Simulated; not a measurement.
# InP (F-43m): how G0W0 depends on its starting point

One-shot GW is not self-consistent; how far does the start matter for InP (F-43m)?

Program: an electronic-structure code. Level of theory: G0W0 on several functionals, plane waves, PAW. Results are calculated unless marked as measured.

In doubt: masses and optical values from hybrid runs of this build are listed as unsure (steps 3, 4), which bears on the screening that GW takes from such a start.

## Step 1: Set-up

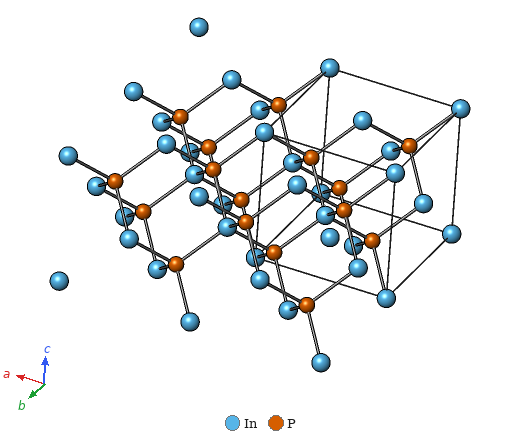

Start, viewed from a free direction; indium blue, phosphorus orange. 2×2×1 cells are drawn. This picture shows the conventional cell, with its axes. Bonds to atoms that aren't drawn are left out. Some periodic images of atoms are drawn too.

The cell and positions come from the Crystallography Open Database and are kept as given unless a step says otherwise.

## Step 2: G0W0 on PBE

Now the one-shot GW correction: screening in the RPA, then the self-energy of the levels asked for. This step takes PAW set soft_1 files.

This step: G0W0 on PBE, plane waves, PAW; PAW set soft_1.

Input file input.yaml:

```yaml
crystal:
  lattice:
    - [0.0, 2.93435, 2.93435]
    - [2.93435, 0.0, 2.93435]
    - [2.93435, 2.93435, 0.0]
  atoms:
    - { symbol: In, position: [0.0, 0.0, 0.0] }
    - { symbol: P, position: [0.25, 0.25, 0.25] }
kpoints:
  mp_grid: { grid: [4, 4, 4] }
hamiltonian:
  xc: pbe
  pseudopotentials: { kind: paw, paw: { folder: soft_1 } }
scf:
  occupations: { method: fixed }
gw:
  n_empty_bands: 150
  ecut_chi: 120
  qp_bands: [v2, c2]
  qp_kpoints: band_edges
  screening: { model: contour_deformation }
```

The run is started by

```console
dft run input.yaml --threads 3 --pin off --max-ram 92160MiB --backend cuda --events-out ev --progress --plain --runs-dir out --devices 1 --max-vram 13GiB
```

Numbers of over 12 decimals in the logs are rounded to 6 here.

The log of the run:

```text
GPUs: using 1 of 1 available (devices: 1).
Engine: dft, x86_64-unknown-linux-gnu
Pseudopotentials: kind: paw
Pseudopotential: In, paw, valence charge 13, recommended cutoff 420 eV (normal), soft_1/In.paw
Pseudopotential: P, paw, valence charge 5, recommended cutoff 420 eV (normal), soft_1/P.paw
Functional definition: PBE
  parameter kappa = 0.804
  parameter beta = 0.066725
  exchange = pbe_x(kappa = kappa, mu = beta*pi^2/3)
  correlation = pbe_c(beta = beta)
device memory: the entry about to start is reckoned to put 0.8 GiB on a device that reports 33.2 GiB free (of which the cap on the GPU budget leaves the run 13.0 GiB)
GPU FFT provider: cuFFT
GPU libraries: cuBLAS 13.8.2, cuFFT 12.4.0, cuSOLVER 12.3.4
Crystal: 2 atoms, lattice volume = 50.532 Å³
Basis set: ecut = 420 eV, 965 PW (Γ)
Bands: 13, of which v1, the nominal top of the filled ones, is band 9 counted from 1 (8 counted from 0)
Symmetry: 24 space group operations
Space group: F-43m (ITA 216), of the structure as read, at distance tolerance 3.7e-5 Å
k-points: 8 of 64 (time reversal used)
Non-local potential: In, projectors of the file, l = 0: 2, l = 1: 2, l = 2: 2, l = 3: 1
Non-local potential: P, projectors of the file, l = 0: 2, l = 1: 2, l = 2: 1
PAW form: soft (Blöchl's): semilocal exchange-correlation on the pseudo side does not see the compensation charge
PAW one-centre angular grid: In, 590 points (default); XC on 64 Gauss nodes
PAW one-centre angular grid: P, 110 points (default); XC on 64 Gauss nodes
Initial density: superposition of atomic densities (chi_scale 0.1, normalization cell, long waves kept (reshape's long-wave potential 0.00 eV rms))
Initial wavefunctions: pseudopotential atomic-orbital guess
GPU buffer pool allocated for 27000 grid points (all kernels)
GPU transforms: local potential and band sums: pruned to the plane-wave sphere, on 27×27×27
Functional: x = pbe(κ = 0.804, μ = 0.219515), c = pbe(β = 0.066725)
SCF iter   1: F=—  HF=-6354.195331 eV  |F-HF|=—  |Δ(HF+E_count)|=         —  Δρ=3.59e-2  dr2=9.60e-1  ethr=3.10e-3  ⟨swp⟩=5.0  Hψ=565  notcnv=0  defer=11
preconditioner: auto → none  [insulator: Δε(μ)=0.973 eV  Ē_g=14.435 eV  n_scr=14 (ndim 8)  ℏωp=22.2 eV  f_vac=0.000  ε∞_Penn≈3.4]
SCF iter   2: F=—  HF=-6353.952275 eV  |F-HF|=—  |Δ(HF+E_count)|=   2.43e-1  Δρ=1.65e-2  dr2=9.73e-2  ethr=3.10e-3  ⟨swp⟩=3.1  Hψ=232  notcnv=0  defer=10
SCF iter   3: F=—  HF=-6353.943902 eV  |F-HF|=—  |Δ(HF+E_count)|=   8.37e-3  Δρ=6.57e-3  dr2=1.57e-2  ethr=5.41e-4  ⟨swp⟩=2.9  Hψ=181  notcnv=0  defer=12
SCF iter   4: F=—  HF=-6353.944594 eV  |F-HF|=—  |Δ(HF+E_count)|=   6.92e-4  Δρ=1.10e-3  dr2=4.30e-4  ethr=8.70e-5  ⟨swp⟩=3.6  Hψ=201  notcnv=0  defer=12
SCF iter   5: F=—  HF=-6353.944502 eV  |F-HF|=—  |Δ(HF+E_count)|=   9.29e-5  Δρ=2.34e-4  dr2=1.34e-5  ethr=2.39e-6  ⟨swp⟩=2.0  Hψ=196  notcnv=0  defer=12
SCF iter   6: F=—  HF=-6353.944518 eV  |F-HF|=—  |Δ(HF+E_count)|=   1.67e-5  Δρ=2.41e-5  dr2=2.07e-7  ethr=7.42e-8  ⟨swp⟩=2.1  Hψ=143  notcnv=0  defer=10
SCF iter   7: F=-6353.944518 eV  HF=-6353.944518 eV  |F-HF|=1.76e-9  |Δ(HF+E_count)|=   8.17e-8  Δρ=2.67e-6  dr2=3.45e-9  ethr=5.56e-10  ⟨swp⟩=6.1  Hψ=511  notcnv=0
SCF 1 converged in 7 iterations: F = -6353.944518 eV  dr2 = 3.45e-9
  greatest PAW one-centre occupation: 0.981 electrons in one spin orbital (limit 2), on the In atom at site 0 (counted from 0), in its partial waves of l = 2
device memory: the entry about to start is reckoned to put 1.3 GiB on a device that reports 33.1 GiB free (of which the cap on the GPU budget leaves the run 13.0 GiB)
NSCF: frozen V_eff on 8 k-points
the band table was solved once the SCF had ended and its energy, with any forces and stress, was formed, with the checks that follow a solve (682 applications of the Hamiltonian). They found nothing against the state; the energy, forces and stress were not computed again (output.eigenvalues in the input reference)
device memory: the entry about to start is reckoned to put 2.8 GiB on a device that reports 33.1 GiB free (of which the cap on the GPU budget leaves the run 13.0 GiB)
NSCF: frozen V_eff on 8 k-points
G₀W₀ screening: q 1/8
[... further progress lines ...]
device memory: the entry about to start is reckoned to put 0.3 GiB on a device that reports 32.4 GiB free (of which the cap on the GPU budget leaves the run 13.0 GiB)
NSCF: frozen V_eff on 1 k-points
SCF converged after 7 iterations
Free energy (F): -6353.944518 eV
Harris-Foulkes:  -6353.944518 eV  (|F-HF|=1.76e-9)
Internal energy: -6353.944518 eV  (E = F + TS)
E sigma→0 (E₀):  -6353.944518 eV
Fermi energy:    7.024351 eV
--- Per-component energies (eV) ---
  E_band       = -51.851010
  E_kinetic    = 288.184541
  E_local      = -1333.946846  (includes V_loc(G=0)·N_el)
  E_nonlocal   = 359.649910
  E_hartree    = 535.467426
  E_xc         = -215.485278
  E_vxc        = -150.017733  (∫ρ·V_xc dr)
  E_paw        = -4768.707758  (= ΣΔE_a)
  E_vpaw       = -286.655965  (= ΣTr[D̂ρ^β])
  E_aug_tail   = 0.000148  (compensation charges beyond the density's cutoff)
  E_ewald      = -1219.106662
  E_smearing   = -0.000000  (= −TS)
  E_closure    = 0.000000  (closes the sum)
  Σ components = -6353.944518   (vs F -6353.944518, Δ=0.00e0)
--- Band table (eV; the first three rows and the last of 8) ---
  k-point 0: bands = [... 5 lower, -4.4707, 7.0244, 7.0244, 7.0244, 7.7032, 11.0824, 11.0824, 11.0824]
  k-point 1: bands = [... 5 lower, -3.7977, 3.5794, 6.4669, 6.4669, 8.7915, 11.7822, 11.7822, 12.3239]
  k-point 2: bands = [... 5 lower, -2.7550, 1.2952, 6.0530, 6.0530, 8.4970, 11.8028, 11.8028, 14.1069]
  k-point 7: bands = [... 5 lower, -2.0233, 1.4178, 4.0771, 4.1163, 11.2988, 11.3753, 12.5556, 13.2142]
--- G₀W₀: contour deformation, 7 samples at zero and on the imaginary axis and 2 off it, 64 q-points, 150 empty bands' worth ---
  eigenvalues of the whole cell's RPA ε∞ on this k-mesh (on a slab, of 1 + 4πα/V) = 47.1473, 47.1473, 47.1473; static W/v taken at q = 0 is 0.021210
  bands read: the sum over 159 bands ends inside a degenerate multiplet in 2 slots, whose members it reads at an even weight; the widest, k=0: bands 159 to 161 (counted from 1) at 1/3 each
  gw.qp_kpoints: band_edges: 6 of 8 stored k-points solved, in 1 pass; an edge of the gap read off the rows below is read off those points alone
    valence top: of the k-points left out ik 5 came nearest to being solved in a further pass, in band 9 (counted from 1, as in the quasiparticle table): it holds the edge there only if its correction is more favourable than any solved in that band by at least 1.026 eV; those differ by 0.113 eV
    conduction bottom: of the k-points left out ik 4 came nearest to being solved in a further pass, in band 10 (counted from 1, as in the quasiparticle table): it holds the edge there only if its correction is more favourable than any solved in that band by at least 1.614 eV; those differ by 0.241 eV
    ik  band        ε_KS         Σx   Σc(E_QP)       V_xc       Z   E_QP_lin       E_QP  E_QP is
     0     8      7.0244   -16.9005     1.4222   -15.0680  0.7331     6.6051     6.6141  root
     0     9      7.0244   -16.9005     1.4222   -15.0680  0.7331     6.6051     6.6141  root
     0    10      7.7032    -9.9811    -4.0022   -14.0723  0.7533     7.7926     7.7923  root
     0    11     11.0824    -7.0394    -4.4189   -11.5529  0.7453    11.1774    11.1770  root
     1     8      6.4669   -16.4446     1.5758   -14.4281  0.7310     6.0150     6.0262  root
     1     9      6.4669   -16.4446     1.5758   -14.4281  0.7310     6.0150     6.0262  root
     1    10      8.7915    -8.8168    -4.1024   -12.9997  0.7523     8.8723     8.8721  root
     1    11     11.7822    -7.0653    -4.6248   -11.7924  0.7407    11.8849    11.8845  root
     2     8      6.0530   -16.2776     1.7511   -14.0610  0.7278     5.5745     5.5876  root
     2     9      6.0530   -16.2776     1.7511   -14.0610  0.7278     5.5745     5.5876  root
     2    10      8.4970    -8.7752    -4.0331   -12.8728  0.7556     8.5617     8.5615  root
     2    11     11.8028    -6.6802    -4.5860   -11.3294  0.7364    11.8661    11.8659  root
     3     8      5.6150   -15.8674     1.8447   -13.5396  0.7244     5.1169     5.1320  root
     3     9      5.6150   -15.8674     1.8447   -13.5396  0.7244     5.1169     5.1320  root
     3    10      9.4874    -6.9167    -4.0600   -10.9609  0.7585     9.4717     9.4716  root
     3    11     10.1332    -8.4597    -4.3207   -12.8434  0.7407    10.1963    10.1963  root
     6     8      4.7062   -15.5777     2.2451   -12.8126  0.7127     4.1662     4.1861  root
     6     9      4.7062   -15.5777     2.2451   -12.8126  0.7127     4.1662     4.1861  root
     6    10      8.7683    -6.4347    -3.8007   -10.0832  0.7653     8.6170     8.6161  root
     6    11      9.2746    -7.7438    -4.0652   -11.8226  0.7548     9.2883     9.2883  root
     7     8      4.0771   -15.3071     2.4184   -12.3513  0.6999     3.5199     3.5395  root
     7     9      4.1163   -14.6256     2.2815   -11.8208  0.7029     3.5715     3.5929  root
     7    10     11.2988    -6.9539    -4.3167   -11.2150  0.7400    11.2432    11.2430  root
     7    11     11.3753    -9.0184    -4.9426   -14.1990  0.7165    11.6160    11.6133  root
```

It took 14 s on 1 × NVIDIA H100 80GB HBM3 (shared by 6 runs) with 3 threads of AMD EPYC 7R13 (Zen 3), shared host; peak memory 1 GiB.

In the SCF lines HF is the Harris–Foulkes energy and dr2 the Hartree energy of the density residual, in eV; the loop may stop once dr2 is under the threshold and the program's other checks hold. Hψ counts applications of the Hamiltonian.

This step gave:

```yaml
bands_summed: 159
rpa_eps_infinity_on_this_mesh_eigenvalues: 47.15, 47.15, 47.15
plane_waves_in_the_screening_matrix: 169
q_points_in_the_mesh: 64
g0w0_gap_on_the_mesh: 1.178 eV
k_of_the_valence_top: 0, 0, 0
k_of_the_conduction_bottom: 0, 0, 0
starting_gap_on_the_mesh: 0.6788 eV
z_at_the_valence_top: 0.7331
z_at_the_conduction_bottom: 0.7533
least_direct_g0w0_gap_on_the_computed_points: 1.178 eV
```

The gap on the mesh goes from 0.68 eV to 1.18 eV, a correction of +0.50 eV. Between the two edge states, bare exchange in place of the xc potential would open the gap by 5.92 eV, and correlation takes back 5.42 eV.

## Step 3: G0W0 on HSE06

One-shot GW remembers its start. Another functional's orbitals and levels show by how much.

This step: G0W0 on HSE06, plane waves, PAW; PAW set soft_1.

Edit input.yaml of step 2 so:

```diff
@@ -11,3 +11,3 @@
 hamiltonian:
-  xc: pbe
+  xc: hse06
   pseudopotentials: { kind: paw, paw: { folder: soft_1 } }
```

The log of the run:

```text
GPUs: using 1 of 1 available (devices: 1).
[...]
davidson cushion auto → on  (no smearing: the cushion is to keep the highest requested band from converging to the state above it; pin scf.eigensolver.cushion to override)
[...]
GPU FFT provider: cuFFT
GPU libraries: cuBLAS 13.8.2, cuFFT 12.4.0, cuSOLVER 12.3.4
Crystal: 2 atoms, lattice volume = 50.532 Å³
Basis set: ecut = 420 eV, 965 PW (Γ)
Bands: 13, of which v1, the nominal top of the filled ones, is band 9 counted from 1 (8 counted from 0)
[... 1 set-up line as in the run before ...]
[...]
k-points: 8 of 64 (time reversal used)
[...]
GPU buffer pool allocated for 27000 grid points (all kernels)
[...]
SCF iter   1: F=—  HF=-6354.157564 eV  |F-HF|=—  |Δ(HF+E_count)|=         —  Δρ=3.57e-2  dr2=9.33e-1  ethr=1.00e-1  ⟨swp⟩=5.0  Hψ=347  notcnv=0
[...]
SCF iter   5: F=-6353.944637 eV  HF=-6353.944625 eV  |F-HF|=1.19e-5  |Δ(HF+E_count)|=   4.64e-5  Δρ=3.31e-4  dr2=2.42e-5  ethr=2.50e-6  ⟨swp⟩=3.0  Hψ=293  notcnv=0
SCF 1 stopped early in 5 iterations: F = -6353.944637 eV  dr2 = 2.42e-5
[...]
GPU FFT provider: cuFFT
GPU libraries: cuBLAS 13.8.2, cuFFT 12.4.0, cuSOLVER 12.3.4
[...]
GPU buffer pool allocated for 27000 grid points (all kernels)
[...]
Free energy (F): -6358.484187 eV
Frozen-core exchange: fock
[...]
Internal energy: -6358.484187 eV  (E = F + TS)
E sigma→0 (E₀):  -6358.484187 eV
Fermi energy:    6.580454 eV
[...]
--- Band table (eV; the first three rows and the last of 8) ---
  k-point 0: bands = [... 5 lower, -6.1100, 6.5805, 6.5805, 6.5805, 8.0893, 11.4944]
  k-point 1: bands = [... 5 lower, -5.3796, 2.9130, 5.9818, 5.9818, 9.1673, 12.2399]
  k-point 2: bands = [... 5 lower, -4.2493, 0.3627, 5.5262, 5.5262, 8.8461, 12.2291]
  k-point 7: bands = [... 5 lower, -3.4585, 0.5422, 3.3796, 3.4543, 11.6228, 11.9697]
  guard bands above this table: 2 of the run's 13 bands. The solve was not asked for them (output.publish_guard_bands: true or output.eigenvalues: true publishes all)
[...]
0     8      6.5805   -16.8792     1.3222   -15.3852  0.7716     6.4082     6.4087  root
     0     9      6.5805   -16.8792     1.3222   -15.3852  0.7716     6.4082     6.4087  root
     0    10      8.0893    -9.5074    -3.9217   -13.3526  0.7896     8.0130     8.0129  root
     0    11     11.4944    -6.8724    -4.1968   -10.9958  0.7836    11.4211    11.4209  root
     1     8      5.9818   -16.4482     1.4474   -14.8229  0.7695     5.8033     5.8039  root
     1     9      5.9818   -16.4482     1.4474   -14.8229  0.7695     5.8033     5.8039  root
     1    10      9.1673    -8.4794    -3.9829   -12.3879  0.7890     9.0929     9.0928  root
     1    11     12.2399    -6.8757    -4.3687   -11.1496  0.7742    12.1454    12.1451  root
[...]
6     8      4.0564   -15.5883     2.0008   -13.4139  0.7536     3.8821     3.8828  root
     6     9      4.0564   -15.5883     2.0008   -13.4139  0.7536     3.8821     3.8828  root
     6    10      8.9580    -6.1843    -3.6684    -9.6573  0.8002     8.7632     8.7625  root
     6    11      9.5836    -7.3992    -3.9027   -11.1958  0.7921     9.4777     9.4775  root
```

Wall time 16 s (1 × NVIDIA H100 80GB HBM3 (shared by 6 runs) with 3 threads); peak memory 1.1 GiB.

This step gave:

```yaml
bands_summed: 159
rpa_eps_infinity_on_this_mesh_eigenvalues: 13.67, 13.67, 13.67
plane_waves_in_the_screening_matrix: 169
q_points_in_the_mesh: 64
g0w0_gap_on_the_mesh: 1.604 eV
k_of_the_valence_top: 0, 0, 0
k_of_the_conduction_bottom: 0, 0, 0
starting_gap_on_the_mesh: 1.509 eV
z_at_the_valence_top: 0.7716
z_at_the_conduction_bottom: 0.7896
least_direct_g0w0_gap_on_the_computed_points: 1.604 eV
```

Against the run with 4×4×4 mesh, 150 empty bands, screening to 120 eV, PAW set soft_1 files on PBE, the gap moves by +0.43 eV, while the start moved by +0.83 eV.

## Step 4: G0W0 on PBE0

This step: G0W0 on PBE0, plane waves, PAW; PAW set soft_1.

Edit input.yaml of step 3 so:

```diff
@@ -11,3 +11,3 @@
 hamiltonian:
-  xc: hse06
+  xc: pbe0
   pseudopotentials: { kind: paw, paw: { folder: soft_1 } }
```

The log of the run:

```text
GPUs: using 1 of 1 available (devices: 1).
[...]
GPU FFT provider: cuFFT
GPU libraries: cuBLAS 13.8.2, cuFFT 12.4.0, cuSOLVER 12.3.4
Crystal: 2 atoms, lattice volume = 50.532 Å³
Basis set: ecut = 420 eV, 965 PW (Γ)
Bands: 13, of which v1, the nominal top of the filled ones, is band 9 counted from 1 (8 counted from 0)
[... 1 set-up line as in the run before ...]
[...]
k-points: 8 of 64 (time reversal used)
[...]
1    10      9.4950    -8.4644    -3.8929   -12.0540  0.8063     9.1927     9.1917  root
     1    11     12.5974    -6.8671    -4.2403   -10.7842  0.7945    12.2757    12.2741  root
[...]
6     8      3.6634   -15.5927     1.8766   -13.8057  0.7748     3.7529     3.7530  root
     6     9      3.6634   -15.5927     1.8766   -13.8057  0.7748     3.7529     3.7530  root
     6    10      9.2758    -6.1755    -3.5752    -9.3307  0.8169     8.8576     8.8557  root
     6    11      9.9198    -7.3725    -3.8049   -10.8334  0.8096     9.5771     9.5758  root
[key lines of the parts left out:]
Free energy (F): -6357.966638 eV
Fermi energy:    6.227334 eV
```

Elapsed: 26 s, on 1 × NVIDIA H100 80GB HBM3 (shared by 6 runs) with 3 threads; peak memory 1.1 GiB.

Numbers from this step:

```
bands summed                                 : 159
RPA ε∞ on this mesh (eigenvalues)            : 10.43, 10.43, 10.43
plane waves in the screening matrix          : 169
G0W0 gap on the mesh                         : 1.787 eV
k of the valence top                         : 0, 0, 0
k of the conduction bottom                   : 0, 0, 0
starting gap on the mesh                     : 2.173 eV
least direct G0W0 gap on the computed points : 1.787 eV
```

Against the run with 4×4×4 mesh, 150 empty bands, screening to 120 eV, PAW set soft_1 files on HSE06, the gap moves by +0.18 eV, while the start moved by +0.66 eV.

## Step 5: The starts together

All on the 4×4×4 mesh with 150 empty bands and screening to 120 eV. Times are wall times on 1 × NVIDIA H100 80GB HBM3 (shared by 6 runs) with 3 threads of AMD EPYC 7R13 (Zen 3), shared host, good to a factor of about two.

| start | starting gap (eV) | shift (eV) | G0W0 gap (eV) | RPA ε∞ (harmonic mean) | Z (valence, conduction) | time |
| --- | --- | --- | --- | --- | --- | --- |
| PBE | 0.68 | +0.50 | 1.18 | 47.15 | 0.73, 0.75 | 14 s |
| HSE06 | 1.51 | +0.10 | 1.60 | 13.67 | 0.77, 0.79 | 16 s |
| PBE0 | 2.17 | −0.39 | 1.79 | 10.43 | 0.79, 0.81 | 26 s |

The parts of the quasiparticle energy at the two band edges (eV; QP = start + Σx + Σc − Vxc):

| run | edge | start | Σx | Σc | Vxc | Z | QP |
| --- | --- | --- | --- | --- | --- | --- | --- |
| PBE | valence top | 7.02 | -16.90 | 1.42 | -15.07 | 0.73 | 6.61 |
| PBE | conduction bottom | 7.70 | -9.98 | -4.00 | -14.07 | 0.75 | 7.79 |
| HSE06 | valence top | 6.58 | -16.88 | 1.32 | -15.39 | 0.77 | 6.41 |
| HSE06 | conduction bottom | 8.09 | -9.51 | -3.92 | -13.35 | 0.79 | 8.01 |
| PBE0 | valence top | 6.23 | -16.89 | 1.24 | -15.74 | 0.79 | 6.32 |
| PBE0 | conduction bottom | 8.40 | -9.48 | -3.84 | -13.03 | 0.81 | 8.11 |

For a hybrid start, Vxc holds its share of exact exchange.

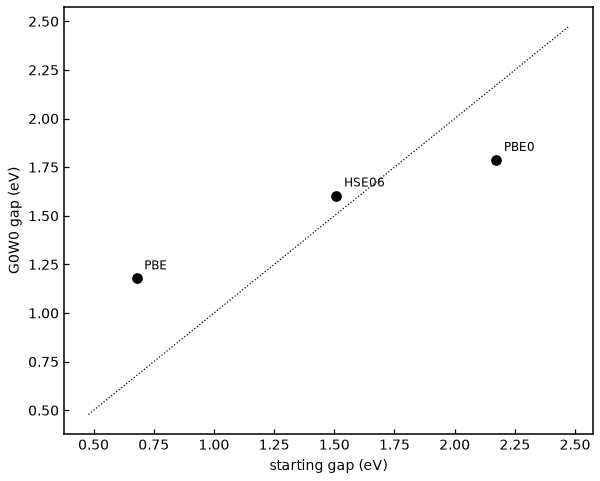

G0W0 gap against starting gap; on the dotted line the correction would vanish.

## Step 6: Outcome

- G0W0@PBE: 1.18 eV (start 0.68 eV)
- G0W0@HSE06: 1.60 eV (start 1.51 eV)
- G0W0@PBE0: 1.79 eV (start 2.17 eV)
- known limits: not at the basis limit; mesh may overstate the screening; no spin-orbit coupling; coarse k mesh

**Reading.** The starting gaps span 1.49 eV and the G0W0 gaps 0.61 eV. Between PBE and PBE0, 0.61 eV of the 1.49 eV survives, 41 %. PBE0 screens less than PBE (ε∞ 10.43 against 47.15). Of the 0.61 eV by which its G0W0 gap is higher, the correlation part gives +0.34 eV, and exchange with the one-particle terms, which follow the orbitals, +0.27 eV. On PBE0 the correction is negative: that start lies above its own G0W0 value. The smallest correction, +0.10 eV, is on HSE06, the start nearest to reproducing itself. Bands and cutoff are finite, so the gap is not at the basis limit. The miss can reach some tenths of an eV and take either sign; the mesh is an error of its own. The 4×4×4 mesh is coarse for this cell (its supercell is 17 Å along the shortest edge). The RPA ε∞ on it, from the PBE start, is 47.15; such meshes misread the long-range screening, most where the gap is narrow. The program warns that the mesh is coarse for exact exchange, which bears on the hybrid start's gap. For the PBE start: The RPA ε∞ on this mesh reaches over 25; with a narrow direct gap a coarse mesh can overstate it, and the correction is then too small. The many-body steps are scalar-relativistic: spin-orbit coupling is not in them.

[Paths, hosts, dates, memory and timing lines, banners, echoed tables and standing remarks are left out of the program output.]

[Logs are printed without paths, hosts, clocks, repeated set-up lines and the standing remarks that a program may print on its own settings, such as how far it seeks lower states.]

[Runs of the session that timed out or met a known fault of the program may be left out.]

[Cells called generated may have been cut or substituted from an entry of the Crystallography Open Database or the Materials Project.]

[Hosts, paths, dates, database ids (printed as entryN), source tags and the programs' standing remarks are cut or masked in the printed files.]
